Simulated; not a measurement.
# Optical response of a layer of MoSeS (model structure), part 2 of 2

A sheet has no bulk dielectric constant, so the results for MoSeS (model structure) are given per area. The cell was made here by substitution or stacking, whether or not such a phase is known.

DFT, PBE, plane-wave PAW, default files, scalar-relativistic, independent-particle optical response without local fields.

So far: Set-up; Relaxation.

### Step 3. Ground state and bands

The self-consistent density comes first; it also tells whether there is a gap, which decides the occupations and the need for a Drude term.

This step: DFT, PBE, plane-wave PAW, default files, scalar-relativistic, ground state.

input.yaml

```yaml
crystal:
  lattice:
    - [3.2512030372, 2.9e-09, 0.0]
    - [-1.6256015211, 2.8156244216, 0.0]
    - [0.0, 0.0, 30.2927842018]
  atoms:
    - { symbol: Mo, position: [0.0, 0.0, 0.313820832] }
    - { symbol: Se, position: [0.6666666667, 0.3333333333, 0.370071588] }
    - { symbol: S, position: [0.6666666667, 0.3333333333, 0.2633775242] }
  periodic: [true, true, false]
kpoints:
  mp_grid: { grid: [9, 9, 1] }
  band_path:
    path:
      - [0.0, 0.0, 0.0]
      - [0.5, 0.0, 0.0]
      - [0.33333333, 0.33333333, 0.0]
      - [0.0, 0.0, 0.0]
    npoints: 20
scf:
  occupations: { method: fermi_dirac, width: 0.05 }
  n_extra_bands: 7
hamiltonian:
  xc: pbe
  pseudopotentials: { kind: paw }
output:
  forces: true
  stress: true
  populations: true
  write_bands: true
  write_density: true
  write_potential: true
  elf: true
  volumetric_format: npy
```

Run with:

```sh
$ dft run input.yaml --threads 4 --pin off --max-ram 8192MiB --backend cpu --events-out ev --progress --plain --runs-dir out
```

Numbers of over 12 decimals in the logs are rounded to 6 here.

The program printed:

```text
[...]
Crystal: 3 atoms, lattice volume = 277.305 Å³
Basis set: ecut = 420 eV, 5525 PW (Γ), exchange–correlation on 48×48×432 points (8 copies of the dense FFT grid, shifted against one another)
Bands: 25, of which v1, the nominal top of the filled ones, is band 18 counted from 1 (17 counted from 0)
Symmetry: 6 space group operations
[...]
k-points: 12 of 81 (time reversal used)
[...]
SCF iter   1: F=—  HF=-11329.496311 eV  |F-HF|=—  |Δ(HF+E_count)|=         —  Δρ=2.90e-3  dr2=1.42e-1  ethr=1.77e-3  ⟨swp⟩=14.9  Hψ=2529  notcnv=0
[...]
SCF iter   9: F=-11329.494289 eV  HF=-11329.494289 eV  |F-HF|=4.77e-8  |Δ(HF+E_count)|=   1.44e-7  Δρ=3.08e-6  dr2=6.07e-8  ethr=2.78e-10  ⟨swp⟩=25.8  Hψ=3480  notcnv=0
SCF 1 converged in 9 iterations: F = -11329.494289 eV  dr2 = 6.07e-8
[...]
NSCF: frozen V_eff on 61 k-points
SCF converged after 9 iterations
Free energy (F): -11329.494289 eV
[...]
Internal energy: -11329.494289 eV  (E = F + TS)
E sigma→0 (E₀):  -11329.494289 eV
Entropy (-TS):   -0.000000 eV (-0.000 meV/atom)
Fermi energy:    -4.852174 eV
[...]
--- Forces (eV/Å), atoms counted from 1 ---
  atom   1  Mo     0.00000000     0.00000000     0.00066224
  atom   2  Se     0.00000000     0.00000000    -0.00053681
  atom   3  S      0.00000000    -0.00000000    -0.00015973
  max |Σ_I F_I| component: 3.43e-5 eV/Å
--- 2D stress c σ (N/m, compression-positive) ---
        0.001125       0.000000       0.000000
        0.000000       0.001125       0.000000
        0.000000       0.000000       0.000000
  P = ½ c Tr σ = 0.0011 N/m
--- Band table (eV; the first three rows and the last of 12) ---
  k-point 0: bands = [... 14 lower, -7.5327, -6.8423, -6.8423, -5.6446, -2.8440, -2.8440, -2.5215, -2.5215, ... 3 higher]
  k-point 1: bands = [... 14 lower, -7.9101, -7.0591, -6.7232, -5.7232, -3.1802, -3.0254, -2.7999, -2.5237, ... 3 higher]
  k-point 2: bands = [... 14 lower, -7.9413, -7.1738, -6.9417, -6.1457, -3.6997, -3.2219, -2.9532, -2.0391, ... 3 higher]
  k-point 11: bands = [... 14 lower, -9.0931, -8.5171, -7.7343, -5.6563, -4.0897, -2.8074, -2.3471, -1.0586, ... 3 higher]
  the weakly bound empty levels are not read free of the cell's end (no_gap_told)
--- Löwdin populations: 3 sites ---
  site symbol       q [e]
     0     Mo     13.7008
     1     Se     16.0373
     2      S      6.0749
  spilling = 0.005197 (of n_electrons = 36.000000)
```

It took 10 s on 4 threads of Intel Xeon Platinum 8259CL at 2.50GHz (Skylake/Cascade Lake), shared host; peak memory 0.73 GiB; 37 s of CPU time.

The column dr2 measures how far the density is from self-consistency, as an energy; F and HF (Harris–Foulkes) agree once it is small.

This step gave:

```
free energy                  : -11329.4943 eV
Fermi energy                 : -4.852 eV
gap by band count            : 1.555 eV
electrons                    : 36
symmetry operations          : 6
gap on the path              : 1.555 eV
least direct gap on the path : 1.567 eV
```

There is a gap, 1.55 eV on the path, so no carriers' term is needed.

The electronic bands at the labelled points (eV, zero at the Fermi level; v1 is the highest filled band, c1 the lowest empty one):

```tsv
point	v4	v3	v2	v1	c1	c2	c3	c4
Γ	-2.68	-1.99	-1.99	-0.79	2.01	2.01	2.33	2.33
M	-3.75	-2.66	-1.55	-1.41	1.27	1.70	2.88	3.37
K	-4.24	-3.67	-2.88	-0.80	0.76	2.04	2.50	3.79
Γ	-2.68	-1.99	-1.99	-0.79	2.01	2.01	2.33	2.33
```

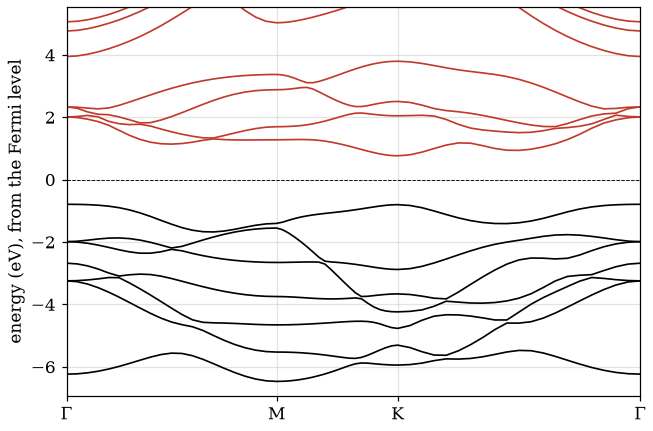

Electronic bands along the path; lines of filled and empty bands in two colours.

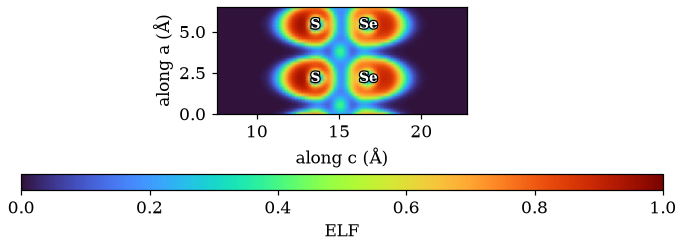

ELF in the ca plane at fractional y = 0.333, with atoms of Se and S within 0.2 Å of it. It is the smooth field of the valence electrons, not physical close to the nuclei. The far vacuum is left out of the map.

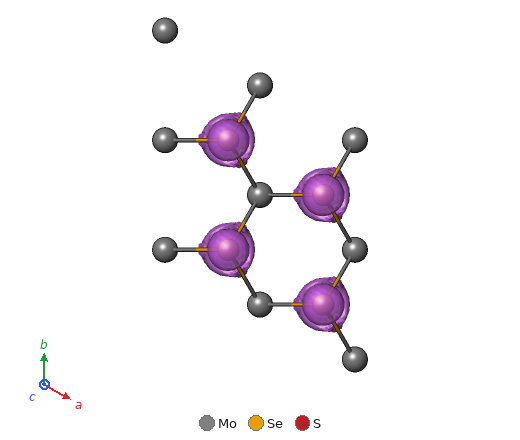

Surface of ELF = 0.85. 2×2×1 cells are drawn. Bonds to atoms that aren't drawn are left out. S lies hidden behind other atoms in this view.

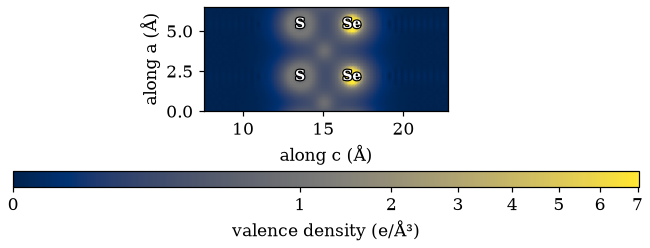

Valence density in the ca plane at fractional y = 0.333, with atoms of Se and S within 0.2 Å of it. It is the smooth field of the valence electrons, not physical close to the nuclei. The colour scale is stretched toward low values. The far vacuum is left out of the map.

### Step 4. Spectrum

With the density converged, the vertical transitions are summed over the zone.

This step: DFT, PBE, plane-wave PAW, default files, scalar-relativistic, independent-particle optical response without local fields.

input.yaml, the sections that differ from step 3:

```yaml
kpoints:
  mp_grid: { grid: [9, 9, 1] }
scf:
  occupations: { method: fixed }
output:
  optics:
    e_range: [0, 12]
    de: 0.05
    sigma: 0.15
    nscf_kmesh: { grid: [18, 18, 1] }
    bands: { spectra_wanted_up_to: 12 }
# crystal, hamiltonian: as in step 3
```

The program printed:

```text
[...]
Crystal: 3 atoms, lattice volume = 277.305 Å³
Basis set: ecut = 420 eV, 5525 PW (Γ)
Bands: 22, of which v1, the nominal top of the filled ones, is band 18 counted from 1 (17 counted from 0)
Symmetry: 6 space group operations
[...]
k-points: 12 of 81 (time reversal used)
[...]
SCF iter   1: F=—  HF=-11329.496092 eV  |F-HF|=—  |Δ(HF+E_count)|=         —  Δρ=2.90e-3  dr2=1.42e-1  ethr=1.77e-3  ⟨swp⟩=7.5  Hψ=1453  notcnv=0  defer=23
[...]
SCF iter  12: F=-11329.494270 eV  HF=-11329.494270 eV  |F-HF|=2.18e-11  |Δ(HF+E_count)|=  4.73e-11  Δρ=3.53e-8  dr2=3.13e-12  ethr=1.00e-12  ⟨swp⟩=9.8  Hψ=1694  notcnv=0
SCF 1 converged in 12 iterations: F = -11329.494270 eV  dr2 = 3.13e-12
[...]
output.optics: what the bands over the 53 summed would add to eps1, eps2 and the energy-loss function is held between a lower and an upper bound (7 Lanczos steps). eps1, eps2 and their loss function (loss_summed_bands) are given on every row as the summed bands alone make them. Along an axis, on a row where the two bounds hold the loss function to about 1 % of the greater of itself and 0.5 % of |1/eps|, its cell (loss_completed) is given, with the completed eps1 and eps2 that it is formed of (a cell that is left empty reads nan in the table and null in the record). The two bounds hold it so along every axis on all 241 rows up to 12.000 eV. [rest of the remark cut]
SCF converged after 12 iterations
Free energy (F): -11329.494270 eV
[...]
Internal energy: -11329.494270 eV  (E = F + TS)
E sigma→0 (E₀):  -11329.494270 eV
Fermi energy:    -5.644345 eV
[...]
--- Band table (eV; the first three rows and the last of 12) ---
  k-point 0: bands = [... 14 lower, -7.5325, -6.8420, -6.8420, -5.6443, -2.8438, -2.8438, -2.5213, -2.5213]
  k-point 1: bands = [... 14 lower, -7.9099, -7.0589, -6.7230, -5.7230, -3.1800, -3.0251, -2.7996, -2.5235]
  k-point 2: bands = [... 14 lower, -7.9410, -7.1736, -6.9415, -6.1454, -3.6995, -3.2217, -2.9529, -2.0388]
  k-point 11: bands = [... 14 lower, -9.0929, -8.5169, -7.7341, -5.6561, -4.0894, -2.8072, -2.3469, -1.0583]
```

It took 47 s on 4 threads; peak memory 1.4 GiB; 3 min of CPU time.

Numbers from this step:

```
static polarisability along x                         : 7.977 Å
onset (0.5 % absorbance, or the direct gap if higher) : 1.567 eV
strongest absorbance peak                             : 2.922 eV
peak absorbance                                       : 23.52 %
least direct gap on the mesh                          : 1.567 eV
bands summed                                          : 53
spectra valid up to                                   : 16.06 eV
program's estimate of the k-sum error in Im epsilon   : 0.05 %
electrons in the f-sum                                : 20.29
```

The absorbance of the free sheet, E ∥ x or y has structure finer than the step of the table below, so its rows give means over 0.5 eV, whole bins alone (the curve runs from 0 to 12 eV). Peaks (eV: height): 2.90: 23.4, 3.55: 18.1, 4.85: 16.8, 5.85: 15.2, 10.10: 16.5.

The absorbance of the free sheet, E ∥ x or y by photon energy; means over each step:

```tsv
photon energy (eV)	absorbance of the free sheet, E ∥ x or y (%)
1.0	4.0e-4
1.5	1.73
2.0	5.83
2.5	16.2
3.0	19.4
3.5	16.6
4.0	17.0
4.5	14.1
5.0	14.9
5.5	13.9
6.0	14.6
6.5	10.2
7.0	7.59
7.5	6.16
8.0	4.88
8.5	7.57
9.0	8.58
9.5	10.7
10.0	15.5
10.5	15.4
11.0	14.2
11.5	12.4
```

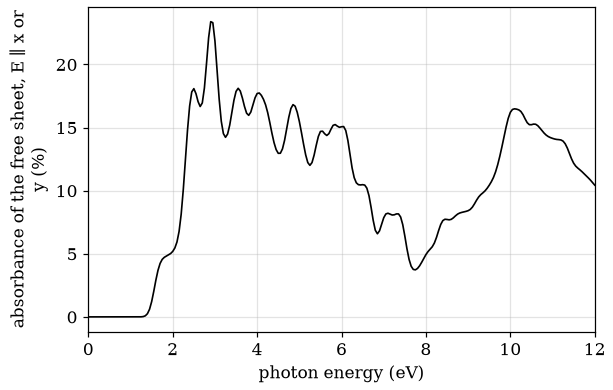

Absorbance of the free sheet, E ∥ x or y against photon energy.

Table of Im polarisability per area, E ∥ x or y by photon energy; read off at these points:

```tsv
photon energy (eV)	Im polarisability per area, E ∥ x or y (Å)
1.00	0
1.50	1.28
2.00	4.33
2.50	14.1
2.90	17.0
3.00	14.9
3.50	9.88
4.00	8.54
4.50	5.23
4.85	6.62
5.00	5.81
5.50	4.96
6.00	4.69
6.50	2.84
7.00	1.92
7.50	1.44
8.00	1.02
8.50	1.55
9.00	1.61
9.50	1.93
10.00	3.07
10.50	2.71
11.00	2.37
11.50	1.91
12.00	1.53
```

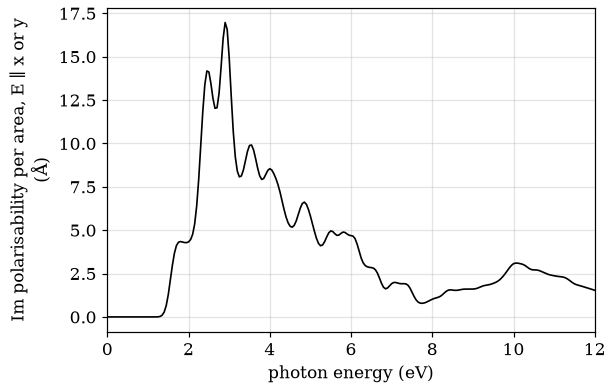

Im polarisability per area, E ∥ x or y, plotted against photon energy.

Table of Re polarisability per area, E ∥ x or y by photon energy:

```tsv
photon energy (eV)	Re polarisability per area, E ∥ x or y (Å)
0	7.98
1	9.12
2	12.1
3	-0.565
4	-0.329
5	-2.22
6	-2.19
7	-1.51
8	-0.399
9	0.0738
10	0.132
11	-1.15
12	-1.33
```

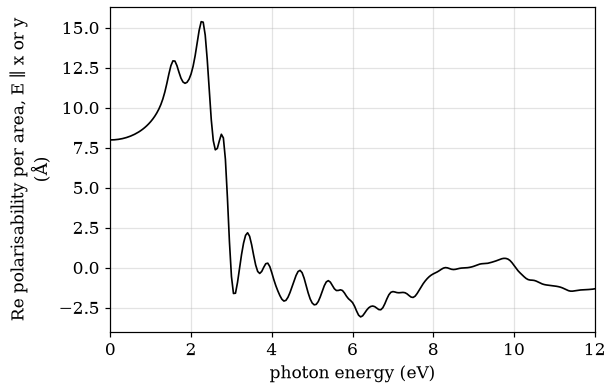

Re polarisability per area, E ∥ x or y against photon energy.

### Step 5. Static response with local fields

Perturbation theory gives the static response with local fields and the functional's kernel, and it needs no empty bands.

This step: DFT, PBE, plane-wave PAW, default files, scalar-relativistic, static field response by perturbation theory with local fields.

Changes to input.yaml since step 4:

```diff
@@ -17,8 +17,2 @@
   pseudopotentials: { kind: paw }
-output:
-  optics:
-    e_range: [0, 12]
-    de: 0.05
-    sigma: 0.15
-    nscf_kmesh: { grid: [18, 18, 1] }
-    bands: { spectra_wanted_up_to: 12 }
+dielectric: {}
```

The program printed:

```text
[...]
Crystal: 3 atoms, lattice volume = 277.305 Å³
Basis set: ecut = 420 eV, 5525 PW (Γ), exchange–correlation on 48×48×432 points (8 copies of the dense FFT grid, shifted against one another)
Bands: 22, of which v1, the nominal top of the filled ones, is band 18 counted from 1 (17 counted from 0)
Symmetry: 6 space group operations
k-points: 25 of 81 (irreducible under 2 space group operations, time reversal used)
[...]
SCF iter   1: F=—  HF=-11329.496107 eV  |F-HF|=—  |Δ(HF+E_count)|=         —  Δρ=2.90e-3  dr2=1.42e-1  ethr=1.77e-3  ⟨swp⟩=7.6  Hψ=3059  notcnv=0  defer=48
[...]
SCF iter  12: F=-11329.494289 eV  HF=-11329.494289 eV  |F-HF|=7.28e-11  |Δ(HF+E_count)|=  2.82e-10  Δρ=5.71e-8  dr2=1.00e-11  ethr=1.00e-12  ⟨swp⟩=10.6  Hψ=2951  notcnv=0
SCF 1 converged in 12 iterations: F = -11329.494289 eV  dr2 = 1.00e-11
[...]
DFPT response loops at Γ: preconditioner auto → none (the input reference at scf.mixing.eps_inf says where Resta's filter doesn't serve); β = 0.50; Broyden in place of MSR1
── the response to a field inside a basis, on 12×12×1 k-points: an SCF that follows is theirs, and a resumed run solves both again ──
Bands: 19, of which v1, the nominal top of the filled ones, is band 18 counted from 1 (17 counted from 0)
k-points: 42
[...]
Eigensolver: Dense (42 Hₖ)
SCF iter   1: F=—  HF=-11329.485179 eV  |F-HF|=—  |Δ(HF+E_count)|=         —  Δρ=9.48e-5  dr2=4.82e-6  ethr=1.00e-1
[...]
SCF iter   4: F=-11329.485185 eV  HF=-11329.485185 eV  |F-HF|=2.26e-8  |Δ(HF+E_count)|=   1.92e-7  Δρ=3.17e-6  dr2=4.30e-8  ethr=3.72e-9
SCF 1 converged in 4 iterations: F = -11329.485185 eV  dr2 = 4.30e-8
[...]
SCF converged after 12 iterations
Free energy (F): -11329.494289 eV
[...]
Internal energy: -11329.494289 eV  (E = F + TS)
E sigma→0 (E₀):  -11329.494289 eV
Fermi energy:    -5.644501 eV
[...]
--- Band table (eV; the first three rows and the last of 25) ---
  k-point 0: bands = [... 14 lower, -7.5327, -6.8422, -6.8422, -5.6445, -2.8439, -2.8439, -2.5215, -2.5215]
  k-point 1: bands = [... 14 lower, -7.9100, -7.0590, -6.7231, -5.7231, -3.1802, -3.0253, -2.7998, -2.5237]
  k-point 2: bands = [... 14 lower, -7.9412, -7.1738, -6.9416, -6.1455, -3.6997, -3.2218, -2.9531, -2.0390]
  k-point 24: bands = [... 14 lower, -8.8149, -8.0533, -7.0590, -6.2108, -3.7334, -3.2457, -2.7699, -1.4168]
--- Dielectric response (ions clamped): 3 representative field directions + reference, inside a basis on a mesh of 144 k-points (Σ response iterations 21) ---
  ε∞ (high-frequency dielectric tensor):
        4.137477     0.000000     0.000000
        0.000000     4.137477    -0.000000
        0.000000    -0.000000     1.176071
  α∞ (the layer's polarisability for a field applied outside it; Å, Gaussian; ε∞ is over the cell's 30.293 Å):
        7.563274     0.000000     0.000000
        0.000000     7.563274    -0.000000
        0.000000    -0.000000     0.424441
  Born effective charges Z* (e; rows j = field, columns β = displacement):
    site 0:
        -1.39402   -0.00000   -0.00000
        -0.00000   -1.39402    0.00000
        -0.00000    0.00000   -0.07854
    site 1:
         0.96880    0.00000    0.00000
         0.00000    0.96880    0.00000
         0.00000   -0.00000    0.04573
    site 2:
         0.42522    0.00000    0.00000
         0.00000    0.42522   -0.00000
         0.00000   -0.00000    0.03281
  Z* charge neutrality: 1.040e-3 e pre-enforcement
  solved inside a basis spanned on kpoints, on 12×12×1 k-points transformed towards the longest dipole: ε∞ is read to err by 1.3e-2, Z* by 1.7e-2 e (field_mesh: kpoints solves on kpoints); Z* is corrected for what the basis lacks
```

It took 55 s on 4 threads; peak memory 1.2 GiB; 3.3 min of CPU time.

Numbers from this step:

| Item | Value |
| --- | --- |
| static polarisability along x | 7.563 Å |

Polarisability per area with local fields (Å):

```
7.56 0.00 0.00
0.00 7.56 0.00
0.00 0.00 0.42
```

Diagonal elements. Born, by row:

```tsv
atom	Z*xx (e)	Z*yy (e)	Z*zz (e)
Mo1	-1.394	-1.394	-0.079
Se2	0.969	0.969	0.046
S3	0.425	0.425	0.033
```

The principal values of the polarisability per area with local fields are 0.42, 7.56 and 7.56 Å.

### Step 6. What came out

- gap on the path: 1.55 eV
- least direct gap on the path: 1.57 eV
- static polarisability along x: 7.98 Å
- onset (0.5 % absorbance, or the direct gap if higher): 1.57 eV
- strongest absorbance peak: 2.92 eV
- peak absorbance: 23.5 %
- static polarisability along x (static response with local fields): 7.56 Å

What this shows: At this level (PBE, independent particles) the MoSeS sheet has a static in-plane polarisability of 7.98 Å (7.56 Å with local fields) and absorbs 10.1 % of green light at normal incidence. The gap on the path, 1.55 eV, is indirect by a hair: the least direct gap lies 12 meV higher. Lines 0.15 eV wide carry a tail of absorption under the direct gap, past the threshold already at 1.43 eV. In the base run the highest peak of the absorbance is 23.5 % of normally incident light, at 2.92 eV (E ∥ x, up to 12 eV). With local fields and the functional's kernel the static response is 7.56 against 7.98 for independent particles (-5 %). In the base spectrum excitons and phonon-assisted transitions are missing, and so are local fields; PBE gaps are as a rule too small, which pulls the onset down and the polarisability up. In the base run ε includes the program's bounded estimate of what the bands above those summed add. In the base run the cell is 30.3 Å high, and the in-plane polarisability is (ε − 1) times that height over 4π; a run in another cell uses its own height.

[Logs are printed without paths, hosts, clocks, repeated set-up lines and the standing remarks that a program may print on its own settings, such as how far it seeks lower states.]

[Hosts, paths, dates, database ids (printed as entryN), source tags and the programs' standing remarks are cut or masked in the printed files.]
